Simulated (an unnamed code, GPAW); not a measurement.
# Accuracy in the optics of KSrCl3 (model structure)

How far do the settings move the optical read-outs of KSrCl3 (model structure)? The structure is a model built here, which may or may not match a known phase. It was built so: All Ca replaced by Sr and F replaced by Cl in the Pm-3m structure of KCaF3. The cell is first relaxed with the unnamed code.

Method: DFT, RPBE, plane-wave PAW (GPAW data sets), scalar-relativistic, RPA, optical limit, in GPAW 26.7.0.

## 1. The starting structure

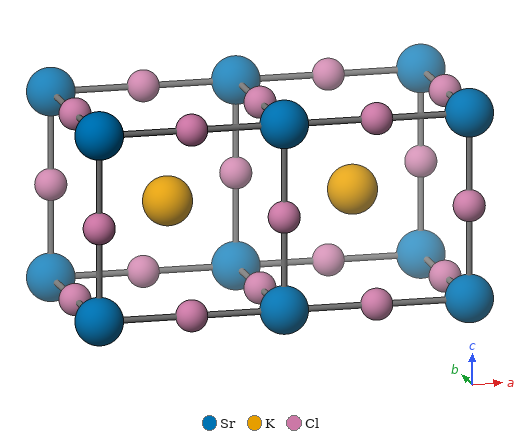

Start, viewed slightly off an axis; strontium blue, potassium orange, chlorine pink. 2×1×1 cells are drawn. Some periodic images of atoms are drawn too.

## 2. Relaxation

Spectra hang on bond lengths, so the cell is first brought to its minimum.

This step: DFT, RPBE, plane-wave PAW, default files, scalar-relativistic, relaxation (unnamed code).

Input file input.yaml:

```yaml
crystal:
  lattice:
    - [5.61112095, 0.0, 0.0]
    - [0.0, 5.61112095, 0.0]
    - [0.0, 0.0, 5.61112095]
  atoms:
    - { symbol: Sr, position: [0.0, 0.0, 0.0] }
    - { symbol: K, position: [0.5, 0.5, 0.5] }
    - { symbol: Cl, position: [0.5, 0.0, 0.0] }
    - { symbol: Cl, position: [0.0, 0.0, 0.5] }
    - { symbol: Cl, position: [0.0, 0.5, 0.0] }
kpoints:
  mp_grid: { grid: [4, 4, 4] }
scf:
  occupations: { method: fermi_dirac, width: 0.05 }
hamiltonian:
  xc: rpbe
output:
  forces: true
  stress: true
relax:
  f_tol: 0.02
  max_steps: 50
  cell: {}
```

Launch:

```console
$ dft run input.yaml --threads 1 --pin off --max-ram 4096MiB --backend cpu --events-out ev --progress --plain --runs-dir out
```

Numbers of over 12 decimals in the logs are rounded to 6 here.

Output:

```text
Engine: dft, aarch64-unknown-linux-gnu
Pseudopotentials: kind: paw
Pseudopotential: Sr, paw, valence charge 10, recommended cutoff 420 eV (normal), Sr.paw
Pseudopotential: K, paw, valence charge 9, recommended cutoff 420 eV (normal), K.paw
Pseudopotential: Cl, paw, valence charge 7, recommended cutoff 420 eV (normal), Cl.paw
Functional definition: RPBE
  parameter kappa = 0.804
[...]
cell:  # Å, volume = 193.7744 Å³
    - [5.786716, 0, 0]
    - [0, 5.786716, 0.0]
    - [0, 0.0, 5.786716]
  atoms:
    - { symbol: Sr, position: [0, 0, 0] }
    - { symbol: K, position: [0.500000, 0.500000, 0.500000] }
    - { symbol: Cl, position: [0.500000, 0, 0] }
    - { symbol: Cl, position: [0, 0, 0.500000] }
    - { symbol: Cl, position: [0, 0.500000, 0] }
[key lines of the parts left out:]
SCF converged after 5 iterations
Free energy (F): -8354.067827 eV
Fermi energy:    2.647968 eV
P = ⅓ Tr σ = 0.0008 GPa (0.008 kbar)
```

Run time: 12 s. Hardware: 1 thread of Arm Neoverse V1, shared host; peak memory 0.39 GiB.

Step by step:

```
step  energy less that of the first step (eV)  largest force component (eV/Å)  pressure (GPa)  volume (Å³)
   1                                   0.0000                          0.0000            2.02       176.66
   2                                  -0.0799                          0.0000            0.80       185.92
   3                                  -0.0984                          0.0000            0.11       192.61
   4                                  -0.0987                          0.0000            0.00       193.77
  5*                                  -0.0990                          0.0000            0.00       193.77
```

Relaxation steps marked * repeat the geometry before them on a plane-wave basis chosen anew for their cell, so energy and pressure can jump there.

Forces are held to the 48 operations that the run works with; a distortion that breaks them can't arise in this run.

```
conventional cell, symmetrised  before  after  change
                         a (Å)   5.611  5.787  +3.1 %
                         b (Å)   5.611  5.787  +3.1 %
                         c (Å)   5.611  5.787  +3.1 %
              volume (Å³/atom)   35.33  38.75  +9.7 %
```

Final coordinates:

```xyz
5
Lattice="5.7867 0.0000 0.0000 0.0000 5.7867 0.0000 0.0000 0.0000 5.7867" Properties=species:S:1:pos:R:3 pbc="T T T"
Sr    0.0000    0.0000    0.0000
K     2.8934    2.8934    2.8934
Cl    2.8934    0.0000    0.0000
Cl    0.0000    0.0000    2.8934
Cl    0.0000    2.8934    0.0000
```

The relaxation ends with a pressure of 0.00 GPa.

## 3. Ground state

The self-consistent density comes first; it also tells whether there is a gap, which decides the occupations and the need for a Drude term.

This step: DFT, RPBE, plane-wave PAW (GPAW data sets), scalar-relativistic, ground state (GPAW 26.7.0).

Input file gs.py:

```python
from ase import Atoms
from ase.dft.bandgap import bandgap
from gpaw import GPAW, PW, FermiDirac

atoms = Atoms(['Sr', 'K', 'Cl', 'Cl', 'Cl'],
              cell=[[5.786715914800, 0.000000000000, 0.000000000000],
                    [0.000000000000, 5.786715914800, 0.000000000000],
                    [0.000000000000, 0.000000000000, 5.786715914800]],
              scaled_positions=[[1.000000000000, 0.000000000000, 0.000000000000],
                                [0.500000000000, 0.500000000000, 0.500000000000],
                                [0.500000000000, 1.000000000000, 0.000000000000],
                                [1.000000000000, 1.000000000000, 0.500000000000],
                                [1.000000000000, 0.500000000000, 0.000000000000]],
              pbc=[True, True, True])
atoms.calc = GPAW(mode=PW(500), xc='RPBE', kpts={'size': (4, 4, 4), 'gamma': True},
                  occupations=FermiDirac(0.05), maxiter=150, txt='gs.txt')
print('energy (eV)', atoms.get_potential_energy())
print('Fermi level (eV)', atoms.calc.get_fermi_level())
print('valence electrons', atoms.calc.get_number_of_electrons())
print('gap (eV)', bandgap(atoms.calc, output=None)[0])
print('direct gap (eV)', bandgap(atoms.calc, direct=True, output=None)[0])
atoms.calc.write('gs.gpw')
```

Launch:

```console
$ OMP_NUM_THREADS=1 python gs.py
```

Output:

```text
__  _  _
 | _ |_)|_||  |
 |__||  | ||/\| - 26.7.0

Versions:
  Python: 3.12.14
  ASE:    3.29.0
  Numpy:  2.5.5
  Scipy:  1.18.1
  Libxc:  7.0.0

Input parameters:
  mode=PW(ecut=500.0),
  kpts=MonkhorstPack(size=(4, 4, 4), gamma=True),
  maxiter=150,
  occupations=Occupations(name='fermi-dirac', width=0.05, fixmagmom=False),
  xc=XC(name='RPBE')

Diagonalizing LCAO Hamiltonian
Converting LCAO to pw mode
[...]
|         20 |         3.863 |     0.000 |
|         21 |         7.420 |     0.000 |

Gap: 4.564 eV
Transition (v -> c):
  (s=0, k=9, n=19, [0.50, 0.50, 0.50]) -> (s=0, k=0, n=20, [0.00, 0.00, 0.00])
Direct/indirect transitions are different
Direct gap: 4.794 eV
Transition at: (s=0, k=0, n=19, [0.00, 0.00, 0.00])

--- standard output ---
energy (eV) -18.553671
Fermi level (eV) 0.906183
valence electrons 40.0
gap (eV) 4.564279
direct gap (eV) 4.794487
[key lines of the parts left out:]
Converged in 9 steps
Free energy:     -18.553671
dipole moment: (-66.106286, -66.106286, -66.106286)  # |e|*Ang
```

This step gave:

| Property | Result |
| --- | --- |
| energy | -18.55 eV |
| Fermi energy | 0.9062 eV |
| gap on the k-mesh | 4.564 eV |
| direct gap on the mesh | 4.794 eV |
| electrons | 40 |

There is a gap, 4.56 eV on this mesh (points off the mesh can give less), so no carriers' term is needed.

## 4. Bands for the response

The response needs many more empty bands than the density does.

This step: DFT, RPBE, plane-wave PAW (GPAW data sets), scalar-relativistic, bands at fixed density (GPAW 26.7.0).

Input file nscf.py:

```python
from ase.dft.bandgap import bandgap
from gpaw import GPAW, FermiDirac

calc = GPAW('gs.gpw').fixed_density(kpts={'size': (6, 6, 6), 'gamma': True}, nbands=87, convergence={'bands': 81},
                                    occupations=FermiDirac(0.001), txt='nscf.txt')
print('gap (eV)', bandgap(calc, output=None)[0])
print('direct gap (eV)', bandgap(calc, direct=True, output=None)[0])
print('top band over the Fermi level (eV)', min(calc.get_eigenvalues(kpt=k)[80] for k in range(len(calc.get_ibz_k_points()))) - calc.get_fermi_level())
calc.write('full.gpw', mode='all')
```

Launch:

```console
$ OMP_NUM_THREADS=1 python nscf.py
```

Output:

```text
Diagonalizing LCAO Hamiltonian
Converting LCAO to pw mode
convergence criteria:
- Maximum integral of absolute [eigenst]ate change: 4e-08 eV^2 / valence electron
maximum number of iterations: 150

SCF iterations
|iter     |      energy | eigst |  dens |
|iter:   1||             | +3.68 |       |
|iter:   2||             | +2.43 |       |
|iter:   3||             | +1.49 |       |
[...]
|iter:  17||             | -6.85 |       |
|iter:  18||             | -7.05 |       |
|iter:  19||             | -7.49c|       |
SCF steps: 19
  __  _  _
 | _ |_)|_||  |
 |__||  | ||/\| - 26.7.0

Versions:
  Python: 3.12.14
  ASE:    3.29.0
  Numpy:  2.5.5
  Scipy:  1.18.1
  Libxc:  7.0.0

Input parameters:
  mode=PW(ecut=500.0),
  convergence={'bands': 81},
  gpts=array([30, 30, 30]),
  kpts=MonkhorstPack(size=(6, 6, 6), gamma=True),
  maxiter=150,
  nbands=87,
  occupations=Occupations(name='fermi-dirac', width=0.001, fixmagmom=False),
  parallel={},
  xc=XC(name='RPBE')

--- standard output ---
gap (eV) 4.564279
direct gap (eV) 4.794487
top band over the Fermi level (eV) 23.384536
```

## 5. Dielectric function, RPA

Local fields let the induced charge screen the field inside the cell, which as a rule lowers ε, most along directions where the density is uneven.

This step: DFT, RPBE, plane-wave PAW (GPAW data sets), scalar-relativistic, RPA, optical limit (GPAW 26.7.0).

Input file df.py:

```python
from gpaw.response.df import DielectricFunction

df = DielectricFunction('full.gpw', frequencies={'type': 'nonlinear', 'domega0': 0.03, 'omega2': 8},
                        ecut=30,
                        eta=0.05,
                        nbands=81,
                        txt='df.txt')
for direction in ['x']:
    df.get_dielectric_function(xc='RPA', direction=direction, filename=f'df_{direction}.csv')
```

Launch:

```console
$ OMP_NUM_THREADS=1 python df.py
```

Output:

```text
Using integrator: PointIntegrator
NonLinearFrequencyDescriptor(from 0.000 to 59.487 eV, 487 points)
Nonperiodic BCs:  [False False False]
Using integrator: PointIntegrator
NonLinearFrequencyDescriptor(from 0.000 to 59.487 eV, 487 points)
Nonperiodic BCs:  [False False False]

Calculating chi0 body with:
    Ground state adapter containing:
    Number of spins: 1
    Number of kpoints: 216
    Number of irreducible kpoints: 20
    Number of completely occupied states: 20
    Number of partially occupied states: 20

    Linear response parametrization:
    q_c: [0.0, 0.0, 0.0]
[...]
Calculating chi0 optical extensions with:
    Ground state adapter containing:
    Number of spins: 1
    Number of kpoints: 216
    Number of irreducible kpoints: 20
    Number of completely occupied states: 20
    Number of partially occupied states: 20

    Linear response parametrization:
    Number of frequency points: 487
    Planewave cutoff: 30.0
    Number of bands: 81
    Number of planewaves: 81
    Broadening (eta): 0.05
Integrating chi0 head and wings.

Symmetries of q_c:
    Direct symmetries (Uq -> q): 48
    Indirect symmetries (TUq -> q): 0
In total 48 allowed symmetries.

20 groups of equivalent kpoints. 90.740741% reduction.

Integral kind: spectral function wings
```

This step gave:

| Property | Result |
| --- | --- |
| electronic dielectric constant ε∞, mean over x, y and z (by symmetry where fewer were run) | 2.113 |

The Im ε, E ∥ x has structure finer than the step of the table below, so its rows give means over 1 eV, whole bins alone (the curve runs from 0 to 19.9 eV). Peaks (eV: height): 6.0: 0.935, 7.0: 2.24, 7.6: 3.49, 9.0: 2.46, 9.6: 2.58, 11.3: 1.25, 15.1: 1.14.

Sum at mesh points, not converged in k; values under the direct gap are tails of Lorentzian lines. Im ε, E ∥ x against photon energy; means over each step:

```
photon energy (eV)  Im ε, E ∥ x
                 1      0.00137
                 2      0.00308
                 3      0.00586
                 4       0.0133
                 5        0.256
                 6        0.590
                 7         1.82
                 8         1.95
                 9         1.82
                10         1.40
                11         1.06
                12        0.860
                13        0.541
                14        0.484
                15        0.871
                16        0.538
                17        0.538
                18        0.559
                19        0.769
```

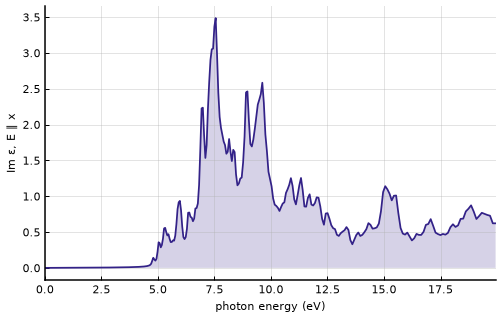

Im ε, E ∥ x, plotted against photon energy.

## 6. Bootstrap kernel with scissors of 0.5 eV

A long-range kernel whose strength is iterated with ε.

This step: DFT, RPBE, plane-wave PAW (GPAW data sets), scalar-relativistic, linear-response TDDFT with the bootstrap kernel, optical limit (GPAW 26.7.0).

Edit df.py of step 5 so:

```diff
@@ -6,4 +6,5 @@
                         nbands=81,
+                        eshift=0.5,
                         txt='df.txt')
 for direction in ['x']:
-    df.get_dielectric_function(xc='RPA', direction=direction, filename=f'df_{direction}.csv')
+    df.get_dielectric_function(xc='Bootstrap', direction=direction, filename=f'df_{direction}.csv')
```

Launch:

```console
$ OMP_NUM_THREADS=1 python df.py
```

Output:

```text
Using integrator: PointIntegrator
NonLinearFrequencyDescriptor(from 0.000 to 59.487 eV, 487 points)
Nonperiodic BCs:  [False False False]
Using integrator: PointIntegrator
NonLinearFrequencyDescriptor(from 0.000 to 59.487 eV, 487 points)
Nonperiodic BCs:  [False False False]

Calculating chi0 body with:
    Ground state adapter containing:
    Number of spins: 1
    Number of kpoints: 216
    Number of irreducible kpoints: 20
    Number of completely occupied states: 20
    Number of partially occupied states: 20

    Linear response parametrization:
    q_c: [0.0, 0.0, 0.0]
[...]
Calculating chi0 optical extensions with:
    Ground state adapter containing:
    Number of spins: 1
    Number of kpoints: 216
    Number of irreducible kpoints: 20
    Number of completely occupied states: 20
    Number of partially occupied states: 20

    Linear response parametrization:
    Number of frequency points: 487
    Planewave cutoff: 30.0
    Number of bands: 81
    Number of planewaves: 81
    Broadening (eta): 0.05
Integrating chi0 head and wings.

Symmetries of q_c:
    Direct symmetries (Uq -> q): 48
    Indirect symmetries (TUq -> q): 0
In total 48 allowed symmetries.

20 groups of equivalent kpoints. 90.740741% reduction.

Integral kind: spectral function wings
```

This step gave:

| Property | Result |
| --- | --- |
| electronic dielectric constant ε∞, mean over x, y and z (by symmetry where fewer were run) | 2.621 |

The Im ε has structure finer than the step of the table below, so its rows give means over 1 eV, whole bins alone (the curve runs from 0 to 19.9 eV). Peaks (eV: height): base run 6.0: 0.935, 7.0: 2.24, 7.6: 3.49, 9.0: 2.46, 9.6: 2.58, 11.3: 1.25, 15.1: 1.14; bootstrap kernel with scissors of 0.5 eV 6.4: 3.87, 7.3: 9.11, 7.7: 5.64, 9.3: 3.01, 15.4: 1.49.

The runs together. The Im ε by photon energy; means over each step:

```
photon energy (eV)  base run  bootstrap kernel with scissors of 0.5 eV
                 1   0.00137                                   0.00251
                 2   0.00308                                   0.00573
                 3   0.00586                                    0.0110
                 4    0.0133                                    0.0234
                 5     0.256                                     0.226
                 6     0.590                                      2.16
                 7      1.82                                      4.60
                 8      1.95                                      2.92
                 9      1.82                                      1.99
                10      1.40                                      1.53
                11      1.06                                     0.904
                12     0.860                                     0.908
                13     0.541                                     0.630
                14     0.484                                     0.539
                15     0.871                                     0.933
                16     0.538                                     0.773
                17     0.538                                     0.584
                18     0.559                                     0.637
                19     0.769                                     0.883
```

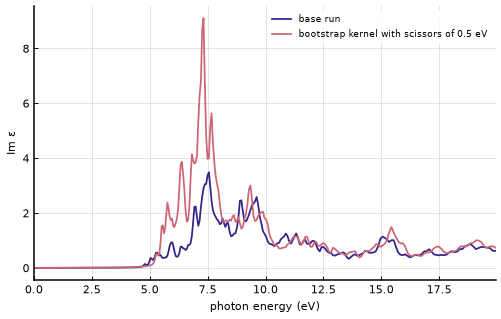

Im ε, plotted against photon energy.

ε∞ goes from 2.11 to 2.62. Kernel and scissors change together here, so their effects are mixed.

## 7. ALDA kernel

ALDA on top of RPA lets exchange and correlation respond too.

This step: DFT, RPBE, plane-wave PAW (GPAW data sets), scalar-relativistic, linear-response TDDFT with the ALDA kernel, optical limit (GPAW 26.7.0).

Input file df.py:

```python
from gpaw.response.df import DielectricFunction

df = DielectricFunction('full.gpw', frequencies={'type': 'nonlinear', 'domega0': 0.03, 'omega2': 8},
                        ecut=30,
                        eta=0.05,
                        nbands=81,
                        txt='df.txt')
for direction in ['x']:
    df.get_dielectric_function(xc='ALDA', direction=direction, filename=f'df_{direction}.csv')
```

Launch:

```console
$ OMP_NUM_THREADS=1 python df.py
```

Output:

```text
Using integrator: PointIntegrator
NonLinearFrequencyDescriptor(from 0.000 to 59.487 eV, 487 points)
Nonperiodic BCs:  [False False False]
Using integrator: PointIntegrator
NonLinearFrequencyDescriptor(from 0.000 to 59.487 eV, 487 points)
Nonperiodic BCs:  [False False False]

Calculating chi0 body with:
    Ground state adapter containing:
    Number of spins: 1
    Number of kpoints: 216
    Number of irreducible kpoints: 20
    Number of completely occupied states: 20
    Number of partially occupied states: 20

    Linear response parametrization:
    q_c: [0.0, 0.0, 0.0]
[...]
Calculating chi0 optical extensions with:
    Ground state adapter containing:
    Number of spins: 1
    Number of kpoints: 216
    Number of irreducible kpoints: 20
    Number of completely occupied states: 20
    Number of partially occupied states: 20

    Linear response parametrization:
    Number of frequency points: 487
    Planewave cutoff: 30.0
    Number of bands: 81
    Number of planewaves: 81
    Broadening (eta): 0.05
Integrating chi0 head and wings.

Symmetries of q_c:
    Direct symmetries (Uq -> q): 48
    Indirect symmetries (TUq -> q): 0
In total 48 allowed symmetries.

20 groups of equivalent kpoints. 90.740741% reduction.

Integral kind: spectral function wings
```

This step gave:

- electronic dielectric constant ε∞, mean over x, y and z (by symmetry where fewer were run): 2.318

The Im ε has structure finer than the step of the table below, so its rows give means over 1 eV, whole bins alone (the curve runs from 0 to 19.9 eV). Peaks (eV: height): base run 6.0: 0.935, 7.0: 2.24, 7.6: 3.49, 9.0: 2.46, 9.6: 2.58, 11.3: 1.25, 15.1: 1.14; ALDA kernel 6.9: 3.00, 7.5: 4.03, 8.9: 2.99, 9.6: 2.70, 11.3: 1.56, 15.0: 1.71, 18.6: 1.55.

The runs together. Table of Im ε by photon energy; means over each step:

```
photon energy (eV)  base run  ALDA kernel
                 1   0.00137      0.00165
                 2   0.00308      0.00373
                 3   0.00586      0.00711
                 4    0.0133       0.0161
                 5     0.256        0.308
                 6     0.590        0.748
                 7      1.82         2.38
                 8      1.95         2.08
                 9      1.82         2.13
                10      1.40         1.43
                11      1.06         1.31
                12     0.860         1.11
                13     0.541        0.662
                14     0.484        0.852
                15     0.871         1.33
                16     0.538        0.704
                17     0.538        0.912
                18     0.559         1.12
                19     0.769         1.25
```

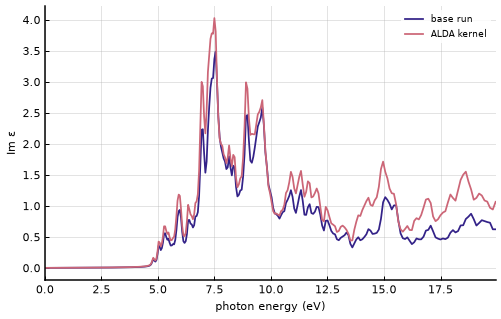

Im ε against photon energy.

ε∞ goes from 2.11 to 2.32.

[end of part 1 of 2]

[Machine, clock and banner lines and Python warnings are left out of the logs.]

[Logs are printed without paths, hosts, clocks, repeated set-up lines and the standing remarks that a program may print on its own settings, such as how far it seeks lower states.]

[Hosts, paths, dates, database ids (printed as entryN), source tags and the programs' standing remarks are cut or masked in the printed files.]
